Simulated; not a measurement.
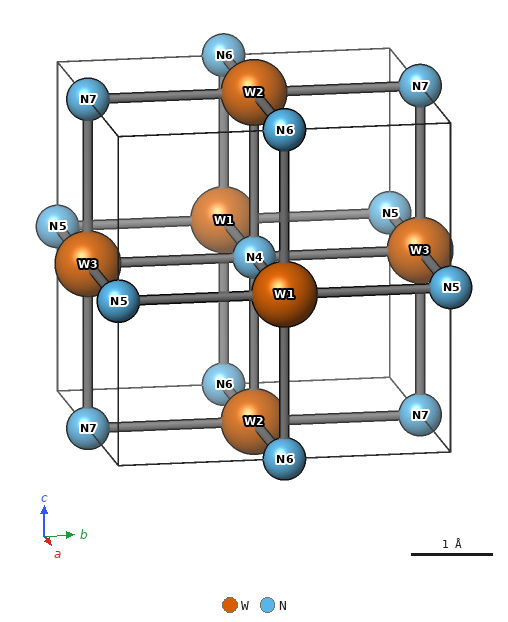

Fig. 1: The structure (ball-and-stick view of the cell of the calculation, set on other vectors, seen slightly off an axis; atoms are numbered from 1 in the order of the input). An atom can appear more than once, as a periodic image. Near neighbours in the periodic cell (some may lie outside the picture): W has 6 N at 2.11 Å; N has 6 W at 2.11 Å; N has 4 W at 2.11 Å.

Run report: W$_{3}$N$_{4}$, single-point calculation

W$_{3}$N$_{4}$ (7 atoms in the cell), computed with DFT PBE, scalar-relativistic, plane waves, PAW, no spin polarisation.

The structure derives from an entry of the Crystallography Open Database. It belongs to a series of runs on one base structure; here: bulk in the cell of the (2 1 0) plane. Figures and captions count atoms from 1; the log counts them from 0 in places.

The program's output
```
Warning: crystal.symmetry: narrowed to the stabiliser of the k-point mesh — unitary ops 48 → 4; excluded 44 operations that carry a point of the 8×4×18 mesh (shift [0, 0, 0]) off the mesh (the run samples exactly the mesh kpoints.mp_grid names, as under crystal.symmetry.detect: false, and its converged state has the mesh's symmetry, not the crystal's; ε∞, the Born charges and the force constants of a linear response (`dielectric:` by the response, `phonons.method: dfpt`) are averaged over those of the crystal's operations that the state keeps within a tolerance, where `mesh_tensors`, `unaveraged_element` or `gamma_mean_max_change_ev_ang2` stands beside them; a row that `dielectric.field_direction` solves alone is averaged likewise, with nothing beside; a Γ-centred mesh of equal divisions is mapped onto itself by every operation and keeps the whole group, as does a half-shifted one under kpoints.further_shifts: images)
basis.fft_grid_basis auto: the FFT boxes are laid along the combinations [[1, 0, 0], [0, 1, -2], [0, 0, 1]] of the cell's own vectors, 4.216, 4.216 and 4.216 Å long. The dense box has 30×30×30 points. Along the cell's own vectors, as sized, it would have 30×64×30, 2.13 times as many. basis.fft_grid_basis: typed keeps the cell's own vectors: state it where this run's energies or levels are differenced outside the engine with another run's, or held beside a run that keeps those vectors.
Engine: dft, aarch64-unknown-linux-gnu
Pseudopotentials: kind: paw
Pseudopotential: W, paw, valence charge 14, recommended cutoff 420 eV (normal), W.paw
Pseudopotential: N, paw, valence charge 5, recommended cutoff 420 eV (normal), N.paw
Functional definition: PBE
  parameter kappa = 0.804
  parameter beta = 0.06672455060314922
  exchange = pbe_x(kappa = kappa, mu = beta*pi^2/3)
  correlation = pbe_c(beta = beta)
Crystal: 7 atoms, lattice volume = 74.945 Å³
Basis set: ecut = 420 eV, 1419 PW (Γ), FFT grids on a1, a2−2a3, a3, exchange–correlation on 60×60×60 points (8 copies of the dense FFT grid, shifted against one another)
Bands: 38, of which v1, the nominal top of the filled ones, is band 31 counted from 1 (30 counted from 0)
Symmetry: 4 space group operations
k-points: 190 of 576
Non-local potential: W, projectors of the file, l = 0: 3, l = 1: 2, l = 2: 2, l = 3: 1
Non-local potential: N, projectors of the file, l = 0: 2, l = 1: 2, l = 2: 1
PAW form: soft (Blöchl's): semilocal exchange-correlation on the pseudo side does not see the compensation charge
PAW one-centre angular grid: W, 590 points (default); XC on 64 Gauss nodes
PAW one-centre angular grid: N, 110 points (default); XC on 64 Gauss nodes
Initial density: superposition of atomic densities (neutral atoms: chi_scale 0, normalization atom), corrected by the library's trained network
Initial wavefunctions: pseudopotential atomic-orbital guess
Functional: x = pbe(κ = 0.804, μ = 0.2195149727645171), c = pbe(β = 0.06672455060314922)
SCF iter   1: F=—  HF=-32690.832570 eV  |F-HF|=—  |Δ(HF+E_count)|=         —  Δρ=7.18e-3  dr2=3.41e-2  ethr=1.77e-3  ⟨swp⟩=6.5  Hψ=30049  notcnv=0
preconditioner: auto → LDOS  [metal: Δε(μ)=0.003 eV  Ē_g=9.151 eV  σ=0.100 eV  W_gap=0.02  n_scr=26 (ndim 8)  ℏωp=26.4 eV  f_vac=0.018  D(μ)=3.95/eV (n_scr^D=32)  β→1.0]
SCF iter   2: F=—  HF=-32690.826884 eV  |F-HF|=—  |Δ(HF+E_count)|=   5.69e-3  Δρ=2.95e-3  dr2=3.57e-3  ethr=5.50e-5  ⟨swp⟩=3.0  Hψ=15912  notcnv=0
SCF iter   3: F=—  HF=-32690.825603 eV  |F-HF|=—  |Δ(HF+E_count)|=   1.28e-3  Δρ=5.27e-4  dr2=2.66e-4  ethr=5.76e-6  ⟨swp⟩=2.0  Hψ=12895  notcnv=0
SCF iter   4: F=—  HF=-32690.825550 eV  |F-HF|=—  |Δ(HF+E_count)|=   5.32e-5  Δρ=1.28e-4  dr2=1.23e-5  ethr=4.29e-7  ⟨swp⟩=2.0  Hψ=10573  notcnv=0
SCF iter   5: F=—  HF=-32690.826153 eV  |F-HF|=—  |Δ(HF+E_count)|=   6.02e-4  Δρ=2.72e-5  dr2=4.25e-7  ethr=1.99e-8  ⟨swp⟩=2.4  Hψ=12314  notcnv=0
SCF iter   6: F=-32690.826153 eV  HF=-32690.826153 eV  |F-HF|=2.26e-8  |Δ(HF+E_count)|=   3.57e-8  Δρ=8.15e-6  dr2=3.55e-8  ethr=1.61e-10  ⟨swp⟩=10.7  Hψ=33680  notcnv=0
SCF 1 converged in 6 iterations: F = -32690.826153 eV  dr2 = 3.55e-8
  greatest PAW one-centre occupation: 1.000 electrons in one spin orbital (limit 2), on the W atom at site 0 (counted from 0), in its partial waves of l = 0
```

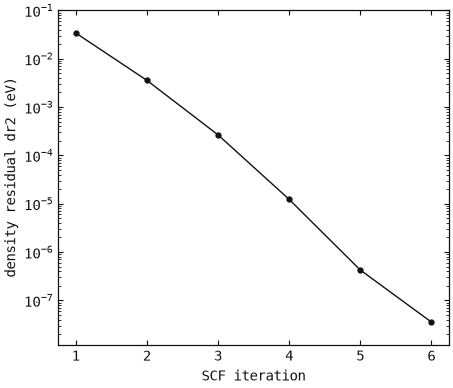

Fig. 2: Convergence of the self-consistent field: density residual dr2 against the SCF iteration. The residual falls at every step.

```
SCF converged after 6 iterations
Free energy (F): -32690.826153 eV
Harris-Foulkes:  -32690.826153 eV  (|F-HF|=2.26e-8)
Internal energy: -32690.806168 eV  (E = F + TS)
E sigma→0 (E₀):  -32690.816160 eV
Entropy (-TS):   -0.019985 eV (-2.855 meV/atom)
Fermi energy:    18.811569 eV
--- Per-component energies (eV) ---
  E_band       = -296.443078
  E_kinetic    = 1877.774201
  E_local      = -2976.533629  (includes V_loc(G=0)·N_el)
  E_nonlocal   = 181.348620
  E_hartree    = 1046.702507
  E_xc         = -1041.133581
  E_vxc        = -1022.048635  (∫ρ·V_xc dr)
  E_paw        = -26195.610996  (= ΣΔE_a)
  E_vpaw       = -450.387707  (= ΣTr[D̂ρ^β])
  E_aug_tail   = 0.000323  (compensation charges beyond the density's cutoff)
  E_ewald      = -5583.353614
  E_smearing   = -0.019985  (= −TS)
  E_closure    = -0.000000  (closes the sum)
  Σ components = -32690.826153   (vs F -32690.826153, Δ=0.00e0)
--- Forces (eV/Å), atoms counted from 1 ---
  atom   1  W      0.00000000     0.00000000    -0.00000000
  atom   2  W      0.00000000     0.00000000     0.00000000
  atom   3  W      0.00000000     0.00000000     0.00000000
  atom   4  N      0.00000000     0.00000000     0.00000000
  atom   5  N      0.00000000     0.00000000    -0.00000000
  atom   6  N      0.00000000     0.00000000    -0.00000000
  atom   7  N      0.00000000     0.00000000     0.00000000
  max |Σ_I F_I| component: 2.59e-28 eV/Å
--- Stress (GPa, compression-positive) ---
       -1.229786      -0.000000      -0.000000
       -0.000000       0.128032      -0.023338
       -0.000000      -0.023338       0.603034
  P = ⅓ Tr σ = -0.1662 GPa (-1.662 kbar)
--- Band table (eV; the first three rows and the last of 190) ---
  k-point 0: bands = ["-56.8974", "-56.8357", "-56.8287", "-21.5235", "-21.5218", "-21.5184", "-21.0363", "-21.0344", "-21.0329", "-20.9303", "-20.9303", "-20.9288", "-0.5737", "1.7140", "2.7404", "2.7474", "12.3494", "12.3506", "12.3514", "13.4638", "13.4650", "13.4684", "14.6898", "14.6905", "14.6928", "15.4551", "15.4558", "15.4563", "16.8040", "16.8049", "16.8085", "18.0235", "18.0322", "18.0332", "18.5372", "18.5402", "20.1990", "21.4273"]
  k-point 1: bands = ["-56.8954", "-56.8360", "-56.8304", "-21.5222", "-21.5134", "-21.4928", "-21.0460", "-21.0361", "-21.0302", "-20.9562", "-20.9378", "-20.9329", "-0.4598", "1.8060", "2.7609", "2.8450", "11.9873", "12.2020", "12.2686", "13.1671", "13.2243", "13.4845", "14.1415", "14.7573", "14.9194", "15.0544", "15.4984", "15.5899", "16.1754", "16.3605", "16.5410", "18.0248", "18.5209", "18.5244", "18.7961", "19.4411", "20.6172", "21.3424"]
  k-point 2: bands = ["-56.8897", "-56.8375", "-56.8346", "-21.5261", "-21.4853", "-21.4219", "-21.0868", "-21.0458", "-21.0263", "-21.0072", "-20.9576", "-20.9376", "-0.1495", "2.0563", "2.8168", "3.1137", "11.1073", "11.7561", "12.0429", "12.5474", "12.9226", "13.1485", "13.5259", "13.6294", "14.5694", "15.2396", "15.3832", "15.7147", "16.1527", "16.2717", "16.3818", "18.0318", "19.1371", "19.3218", "19.4836", "20.7841", "20.9418", "21.0620"]
  k-point 189: bands = ["-56.8607", "-56.8522", "-56.8485", "-21.9026", "-21.3547", "-21.3543", "-21.3444", "-21.0739", "-21.0688", "-20.8269", "-20.8264", "-20.8166", "2.1479", "4.2332", "4.2339", "4.2435", "8.1659", "8.1659", "8.1675", "10.4776", "11.1887", "11.1988", "11.1998", "11.3220", "11.3287", "11.3299", "16.0911", "16.0916", "19.8926", "19.8927", "19.8942", "20.4176", "20.4183", "20.4189", "21.3556", "21.3595", "21.6585", "24.2382"]
```

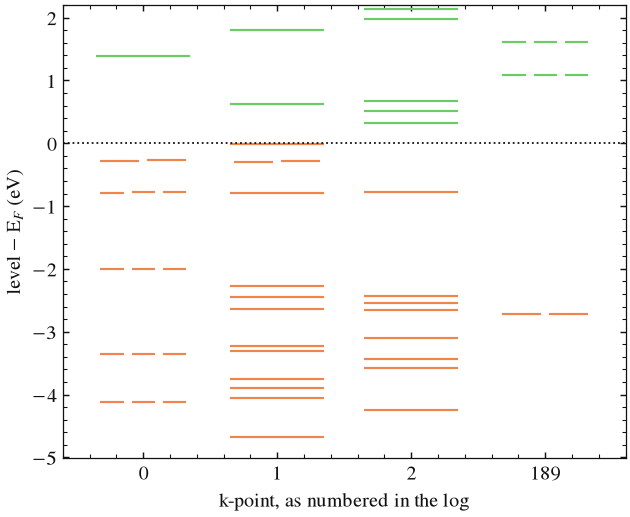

Fig. 3: Kohn–Sham levels near the Fermi level (dotted) at the few k-points that the log prints; levels within 0.02 eV of each other stand side by side. The system is metallic on the full mesh.

The run was set up as follows.

Input
```yaml
crystal:
  lattice:
    - [4.2161367386, 0.0, 0.0]
    - [0.0, 9.42756835, 0.0]
    - [0.0, 3.77102734, 1.88551367]
  atoms:
    - { symbol: W, position: [0.0, 0.5, 0.5] }
    - { symbol: W, position: [0.5, 0.0, 0.5] }
    - { symbol: W, position: [0.5, 0.5, 0.0] }
    - { symbol: "N", position: [0.5, 0.5, 0.5] }
    - { symbol: "N", position: [0.0, 0.5, 0.0] }
    - { symbol: "N", position: [0.0, 0.0, 0.5] }
    - { symbol: "N", position: [0.5, 0.0, 0.0] }
basis:
  ecutwfc: 420
kpoints:
  mp_grid: { grid: [8, 4, 18] }
hamiltonian:
  xc: pbe
scf:
  occupations: { method: gaussian, width: 0.1 }
output:
  forces: true
  stress: true
  eigenvalues: true
```

Command:
```bash
dft run input.yaml --threads 4 --pin off --max-ram 10240MiB --backend cpu --events-out ev --progress --plain --runs-dir out
```

Summary

| quantity | value |
| --- | --- |
| outcome | converged |
| space group (tolerance 0.01 Å) | Pm-3m (221) |
| electrons treated | 62 |
| free energy | −32690.8262 eV |
| Fermi energy | 18.812 eV |
| gap on the k-point mesh | none (metallic) |
| pressure | −0.17 GPa |
| largest force (length of the vector) | under 0.001 eV/Å |
| hardware | 4 threads of Arm Neoverse V2, 24 GiB of memory available, shared host |
| wall time | 5.8 s (CPU time 22 s) |
| peak memory | 0.64 GiB |

Remarks

The program warns: the k-point mesh lowers the symmetry that the run can use. Spin–orbit coupling is left out, which matters for W.
